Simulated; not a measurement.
## Run report: TaN, geometry relaxation (part 1 of 2)

TaN (P6₃/mmc, 4 atoms in the cell), computed with DFT PBEsol, scalar-relativistic, plane waves, PAW, no spin polarisation.

The structure derives from an entry of the Crystallography Open Database. It belongs to a series of runs on one base structure; here: relaxed at 15 GPa.

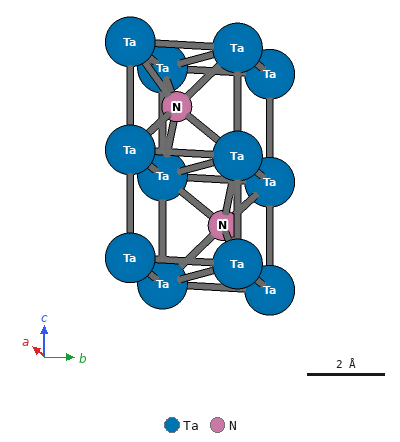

Figure 1. The starting structure (ball-and-stick view of the cell of the calculation, seen at an oblique angle). Near neighbours in the crystal (not all of them lie inside the picture): Ta has 6 N at 2.20 Å and 8 Ta at 2.87 to 2.91 Å; N has 6 Ta at 2.20 Å.

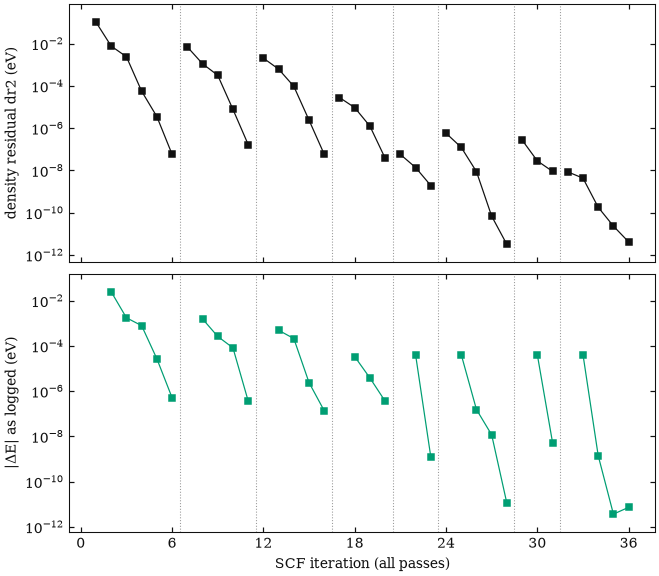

Figure 2. Convergence of the self-consistent field: density residual dr2 and size of the energy change against the SCF iteration. The dotted lines part the SCF passes of the relaxation: geometry steps, rejected trials and re-solves on a re-selected basis. The 8 passes take 3 to 6 iterations each, 36 in all.

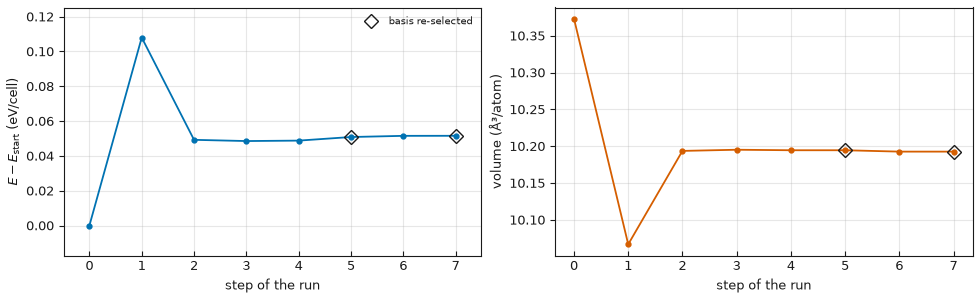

Figure 3. Progress of the relaxation, step by step (the first geometry is step 0 here and step 1 in the log).

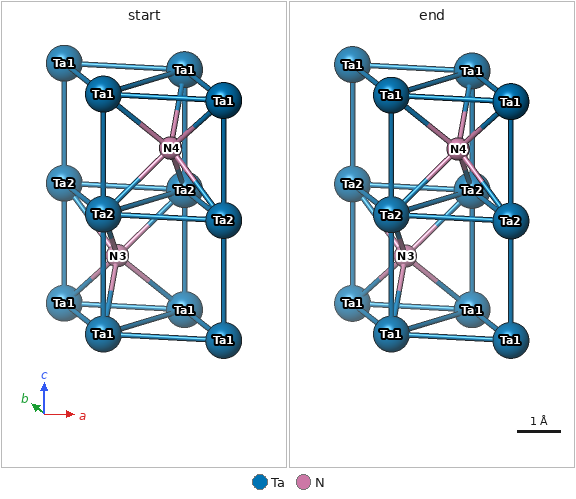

Figure 4. Before (left) and after (right) the relaxation, at one scale (ball-and-stick view of the cell of the calculation, seen slightly off an axis). No atom moves by more than 0.005 Å relative to the cell. The drawn cell changes as follows: a = b 2.869 → 2.851 Å (−0.6 %), c 5.820 → 5.792 Å (−0.5 %); the volume changes by −1.7 %. Distances before and after: Ta1–Ta1 2.869 → 2.851 Å, Ta1–Ta2 2.910 → 2.896 Å, Ta1–N3 2.205 → 2.192 Å. The space group stays P6_3/mmc (No. 194). Over 5 geometry steps the energy rises by 51.5 meV per cell of the calculation. With the target pressure of 15 GPa, the enthalpy E + pV changes by −16.0 meV per cell of the calculation. All forces vanish by symmetry, so only the cell relaxes. Pressure: 8.00 GPa at the start and 15.00 GPa at the end. 1 further SCF at an unchanged geometry re-selected the plane-wave basis for the new cell. The energy change given includes the shifts at the re-selections in mid-walk, which come without any move. A last SCF at the same geometry on a re-selected plane-wave basis shifts the energy by +0.0 meV per cell of the calculation. (Atoms are counted from 1 in the order of the input.)

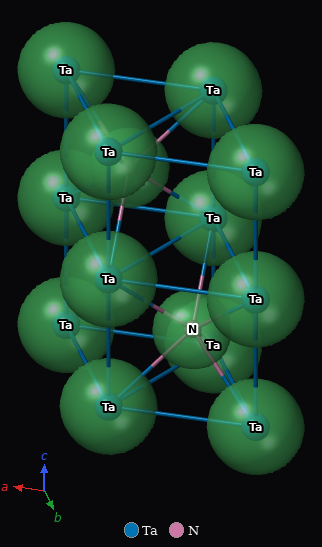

Figure 5. Isosurface of the valence electron density at 1 e/Å³ (green), seen at an oblique angle. Sticks mark near contacts. The outline is the cell set on symmetry axes. At this value the density breaks into separate islands; it holds about 65 % of the electrons treated as valence (semicore included). It is pinched off along the Ta–N (2.19 Å), Ta–Ta (2.85 Å) and Ta–Ta (2.90 Å) contacts. On the grid the lowest density along these lines, outside the cores, is 0.56 e/Å³ (Ta–N, 2.19 Å), 0.32 e/Å³ (Ta–Ta, 2.85 Å) and 0.28 e/Å³ (Ta–Ta, 2.90 Å). In a PAW calculation such maps are meaningful between the atoms, not at the nuclei.

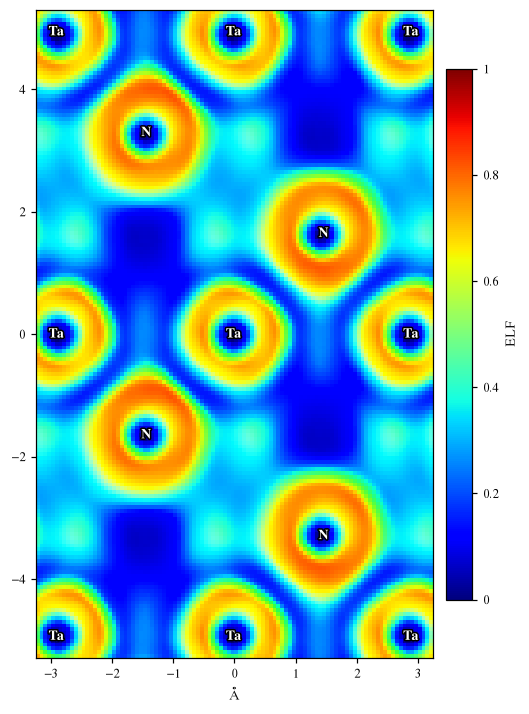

Figure 6. Electron localisation function on the (110) plane of the conventional cell. The section cuts through Ta and N sites. Ta–N (2.19 Å): the ELF is about 0.15 at the midpoint; a polar contact without a shared pair, in a metal. Ta–Ta (2.90 Å): the ELF is about 0.20 at the midpoint (no shared electron pair). The strong features right at Ta lie inside the PAW spheres (semicore, d or f shells) and say nothing about bonding.

The input and output of the run follow.

Input file
```yaml
crystal:
  lattice:
    - [2.8691424046, 0.0, 0.0]
    - [-1.4345712023, 2.4847502094, 0.0]
    - [0.0, 0.0, 5.8200765524]
  atoms:
    - { symbol: Ta, position: [0.0, 0.0, 0.0] }
    - { symbol: Ta, position: [0.0, 0.0, 0.5] }
    - { symbol: "N", position: [0.3333333333, 0.6666666667, 0.25] }
    - { symbol: "N", position: [0.6666666667, 0.3333333333, 0.75] }
basis:
  ecutwfc: 420
kpoints:
  mp_grid: { grid: [18, 18, 8] }
hamiltonian:
  xc: pbesol
scf:
  occupations: { method: fermi_dirac, width: 0.15 }
output:
  forces: true
  stress: true
  eigenvalues: true
  write_density: true
  write_potential: true
  elf: true
  volumetric_format: npy
relax:
  adjacent_minimum: "off"
  f_tol: 0.001
  max_steps: 60
  cell: { stress_tol: 0.02, p_target: 15.0 }
```

Command:
```bash
dft run input.yaml --threads 1 --pin off --max-ram 3072MiB --backend cpu --events-out ev --progress --plain --runs-dir out
```

Output
```
Engine: dft, x86_64-unknown-linux-gnu
Pseudopotentials: kind: paw
Pseudopotential: Ta, paw, valence charge 13, recommended cutoff 420 eV (normal), Ta.paw
Pseudopotential: N, paw, valence charge 5, recommended cutoff 420 eV (normal), N.paw
Functional definition: PBEsol
  exchange = pbesol_x
  correlation = pbesol_c
Crystal: 4 atoms, lattice volume = 41.492 Å³
Basis set: ecut = 420 eV, 799 PW (Γ), exchange–correlation on 40×40×80 points (8 copies of the dense FFT grid, shifted against one another)
Bands: 22, of which v1, the nominal top of the filled ones, is band 18 counted from 1 (17 counted from 0)
Symmetry: 24 space group operations
Space group: P63/mmc (ITA 194), of the structure as read, at distance tolerance 3.5e-5 Å
k-points: 185 of 2592
Non-local potential: Ta, projectors of the file, l = 0: 3, l = 1: 2, l = 2: 2, l = 3: 1
Non-local potential: N, projectors of the file, l = 0: 2, l = 1: 2, l = 2: 1
PAW form: soft (Blöchl's): semilocal exchange-correlation on the pseudo side does not see the compensation charge
PAW frozen core: Ta, regenerated for the run's functional, and the local potential with it (the file was generated under x = pbe(κ = 0.804, μ = 0.2195149727645171), c = pbe(β = 0.06672455060314922))
PAW frozen core: N, regenerated for the run's functional, and the local potential with it (the file was generated under x = pbe(κ = 0.804, μ = 0.2195149727645171), c = pbe(β = 0.06672455060314922))
PAW one-centre angular grid: Ta, 590 points (default); XC on 64 Gauss nodes
PAW one-centre angular grid: N, 110 points (default); XC on 64 Gauss nodes
Initial density: superposition of atomic densities (neutral atoms: chi_scale 0, normalization atom), corrected by the library's trained network
Initial wavefunctions: pseudopotential atomic-orbital guess
Functional: x = pbesol(κ = 0.804, μ = 0.12345679012345678), c = pbesol(β = 0.046)
SCF iter   1: F=—  HF=-20374.491334 eV  |F-HF|=—  |Δ(HF+E_count)|=         —  Δρ=1.75e-2  dr2=1.04e-1  ethr=1.77e-3  ⟨swp⟩=5.0  Hψ=39616  notcnv=0  defer=5
automatic band count: the SCF goes on with 26 bands, as 22 were too few: the levels above may hold too much charge
preconditioner: auto → Kerker (q_TF=auto, 2.664 Å⁻¹)  [metal: Δε(μ)=0.012 eV  Ē_g=11.286 eV  σ=0.150 eV  W_gap=0.02  n_scr=10 (ndim 8)  ℏωp=25.8 eV  f_vac=0.000  D(μ)=0.95/eV (n_scr^D=2)]
SCF iter   2: F=—  HF=-20374.466491 eV  |F-HF|=—  |Δ(HF+E_count)|=   2.48e-2  Δρ=4.98e-3  dr2=7.66e-3  ethr=2.90e-4  ⟨swp⟩=1.3  Hψ=6519  notcnv=0  defer=22
SCF iter   3: F=—  HF=-20374.464732 eV  |F-HF|=—  |Δ(HF+E_count)|=   1.76e-3  Δρ=2.59e-3  dr2=2.40e-3  ethr=2.13e-5  ⟨swp⟩=1.0  Hψ=4687  notcnv=0  defer=22
SCF iter   4: F=—  HF=-20374.463943 eV  |F-HF|=—  |Δ(HF+E_count)|=   7.88e-4  Δρ=3.73e-4  dr2=5.63e-5  ethr=6.66e-6  ⟨swp⟩=2.6  Hψ=7398  notcnv=0  defer=22
SCF iter   5: F=—  HF=-20374.463971 eV  |F-HF|=—  |Δ(HF+E_count)|=   2.71e-5  Δρ=1.01e-4  dr2=3.54e-6  ethr=1.56e-7  ⟨swp⟩=2.3  Hψ=6302  notcnv=0  defer=22
SCF iter   6: F=-20374.463970 eV  HF=-20374.463970 eV  |F-HF|=6.29e-9  |Δ(HF+E_count)|=   5.15e-7  Δρ=1.35e-5  dr2=5.83e-8  ethr=2.78e-10  ⟨swp⟩=10.3  Hψ=32836  notcnv=0
SCF 1 converged in 6 iterations: F = -20374.463970 eV  dr2 = 5.83e-8
  greatest PAW one-centre occupation: 1.000 electrons in one spin orbital (limit 2), on the Ta atom at site 1 (counted from 0), in its partial waves of l = 0
relax step   1: F+E_penalty+E_count = -20374.46397006 eV  Δ(F+E_penalty+E_count) = +0.000e0 eV  max|allowed force component| = 4.580e-16 eV/Å  Δτ_max = 0.0000 Å  P = +8.000 GPa  Ω = 41.492 Å³  (6 SCF iters, dr2 threshold 1.00e-7 eV, accepted)
Crystal: 4 atoms, lattice volume = 40.267 Å³
Bands: 26, of which v1, the nominal top of the filled ones, is band 18 counted from 1 (17 counted from 0)
Initial density: handed on by an earlier stage of this run
Initial wavefunctions: those handed on with the density
iter 1 solved again at ethr=1.79e-5 eV; its pass at ethr=3.10e-3 eV (dr2=6.43e-3 eV) is discarded
SCF iter   1: F=—  HF=-20374.357913 eV  |F-HF|=—  |Δ(HF+E_count)|=         —  Δρ=4.42e-3  dr2=7.03e-3  ethr=1.79e-5  ⟨swp⟩=1.3  Hψ=23516  notcnv=0
preconditioner: auto → Kerker (q_TF=auto, 2.678 Å⁻¹)  [metal: Δε(μ)=0.014 eV  Ē_g=11.619 eV  σ=0.150 eV  W_gap=0.02  n_scr=10 (ndim 8)  ℏωp=26.2 eV  f_vac=0.000  D(μ)=0.88/eV (n_scr^D=2)]
SCF iter   2: F=—  HF=-20374.356339 eV  |F-HF|=—  |Δ(HF+E_count)|=   1.57e-3  Δρ=1.49e-3  dr2=1.12e-3  ethr=1.79e-5  ⟨swp⟩=2.0  Hψ=6136  notcnv=0
SCF iter   3: F=—  HF=-20374.356076 eV  |F-HF|=—  |Δ(HF+E_count)|=   2.63e-4  Δρ=7.48e-4  dr2=3.18e-4  ethr=3.11e-6  ⟨swp⟩=1.2  Hψ=4984  notcnv=0
SCF iter   4: F=—  HF=-20374.355994 eV  |F-HF|=—  |Δ(HF+E_count)|=   8.22e-5  Δρ=1.38e-4  dr2=7.77e-6  ethr=8.82e-7  ⟨swp⟩=2.1  Hψ=6861  notcnv=0
SCF iter   5: F=-20374.355993 eV  HF=-20374.355994 eV  |F-HF|=5.91e-8  |Δ(HF+E_count)|=   3.70e-7  Δρ=2.39e-5  dr2=1.69e-7  ethr=1.11e-9  ⟨swp⟩=8.2  Hψ=34113  notcnv=0
SCF 2 converged in 5 iterations: F = -20374.355993 eV  dr2 = 1.69e-7
relax step   2: F+E_penalty+E_count = -20374.35599347 eV  Δ(F+E_penalty+E_count) = +1.080e-1 eV  max|allowed force component| = 3.284e-16 eV/Å  Δτ_max = 0.0000 Å  P = +20.042 GPa  Ω = 40.267 Å³  energy of the carried Pulay correction = +3.882e-3 eV  (5 SCF iters, dr2 threshold 4.00e-7 eV, accepted)
Crystal: 4 atoms, lattice volume = 40.774 Å³
iter 1 solved again at ethr=5.66e-6 eV; its pass at ethr=3.10e-3 eV (dr2=2.04e-3 eV) is discarded
SCF iter   1: F=—  HF=-20374.415447 eV  |F-HF|=—  |Δ(HF+E_count)|=         —  Δρ=2.24e-3  dr2=2.06e-3  ethr=5.66e-6  ⟨swp⟩=2.0  Hψ=22847  notcnv=0
preconditioner: auto → Kerker (q_TF=auto, 2.672 Å⁻¹)  [metal: Δε(μ)=0.021 eV  Ē_g=11.508 eV  σ=0.150 eV  W_gap=0.04  n_scr=10 (ndim 8)  ℏωp=26.0 eV  f_vac=0.000  D(μ)=0.95/eV (n_scr^D=2)]
SCF iter   2: F=—  HF=-20374.414954 eV  |F-HF|=—  |Δ(HF+E_count)|=   4.93e-4  Δρ=1.07e-3  dr2=6.23e-4  ethr=5.66e-6  ⟨swp⟩=2.2  Hψ=6125  notcnv=0
SCF iter   3: F=—  HF=-20374.414742 eV  |F-HF|=—  |Δ(HF+E_count)|=   2.12e-4  Δρ=4.25e-4  dr2=9.55e-5  ethr=1.73e-6  ⟨swp⟩=2.3  Hψ=7520  notcnv=0
SCF iter   4: F=—  HF=-20374.414745 eV  |F-HF|=—  |Δ(HF+E_count)|=   2.39e-6  Δρ=8.94e-5  dr2=2.40e-6  ethr=2.65e-7  ⟨swp⟩=2.0  Hψ=6546  notcnv=0
SCF iter   5: F=-20374.414744 eV  HF=-20374.414744 eV  |F-HF|=8.98e-9  |Δ(HF+E_count)|=   1.35e-7  Δρ=1.37e-5  dr2=5.77e-8  ethr=1.11e-9  ⟨swp⟩=10.3  Hψ=34275  notcnv=0
the search or the solves at the SCF's close seem to have found levels that the self-consistency loop had missed (the run counts 1). By its estimate they hold under 1e-12 electrons; where the run keeps them, the occupations were computed again with them
SCF 3 converged in 5 iterations: F = -20374.414744 eV  dr2 = 5.77e-8
relax step   3: F+E_penalty+E_count = -20374.41474444 eV  Δ(F+E_penalty+E_count) = -5.875e-2 eV  max|allowed force component| = 1.018e-16 eV/Å  Δτ_max = 0.0000 Å  P = +15.097 GPa  Ω = 40.774 Å³  energy of the carried Pulay correction = +2.250e-3 eV  (5 SCF iters, dr2 threshold 4.00e-7 eV, accepted)
Crystal: 4 atoms, lattice volume = 40.781 Å³
iter 1 solved again at ethr=5.92e-8 eV; its pass at ethr=3.10e-3 eV (dr2=2.13e-5 eV) is discarded
SCF iter   1: F=—  HF=-20374.415415 eV  |F-HF|=—  |Δ(HF+E_count)|=         —  Δρ=2.47e-4  dr2=2.83e-5  ethr=5.92e-8  ⟨swp⟩=2.6  Hψ=21796  notcnv=0
preconditioner: auto → Kerker (q_TF=auto, 2.672 Å⁻¹)  [metal: Δε(μ)=0.019 eV  Ē_g=11.506 eV  σ=0.150 eV  W_gap=0.03  n_scr=10 (ndim 8)  ℏωp=26.0 eV  f_vac=0.000  D(μ)=0.94/eV (n_scr^D=2)]
SCF iter   2: F=—  HF=-20374.415448 eV  |F-HF|=—  |Δ(HF+E_count)|=   3.37e-5  Δρ=1.38e-4  dr2=9.38e-6  ethr=5.92e-8  ⟨swp⟩=1.1  Hψ=4920  notcnv=0
SCF iter   3: F=—  HF=-20374.415445 eV  |F-HF|=—  |Δ(HF+E_count)|=   3.83e-6  Δρ=5.03e-5  dr2=1.25e-6  ethr=2.60e-8  ⟨swp⟩=2.7  Hψ=7539  notcnv=0
SCF iter   4: F=-20374.415444 eV  HF=-20374.415444 eV  |F-HF|=1.25e-8  |Δ(HF+E_count)|=   3.60e-7  Δρ=1.21e-5  dr2=3.81e-8  ethr=1.11e-9  ⟨swp⟩=10.1  Hψ=31840  notcnv=0
SCF 4 converged in 4 iterations: F = -20374.415444 eV  dr2 = 3.81e-8
relax step   4: F+E_penalty+E_count = -20374.41544427 eV  Δ(F+E_penalty+E_count) = -6.998e-4 eV  max|allowed force component| = 5.089e-16 eV/Å  Δτ_max = 0.0000 Å  P = +14.970 GPa  Ω = 40.781 Å³  energy of the carried Pulay correction = +2.232e-3 eV  (4 SCF iters, dr2 threshold 4.00e-7 eV, accepted)
Crystal: 4 atoms, lattice volume = 40.778 Å³
iter 1 solved again at ethr=1.73e-10 eV; its pass at ethr=3.10e-3 eV (dr2=6.23e-8 eV) is discarded
```

Time and hardware: the PBEsol cell relaxation behind this (4 atoms in its input) took 74 s of wall time on one thread of Intel Xeon Platinum 8259CL (Skylake/Cascade Lake), with a peak memory of 0.48 GiB. The host was shared, so the time is rough. The program was a development build.
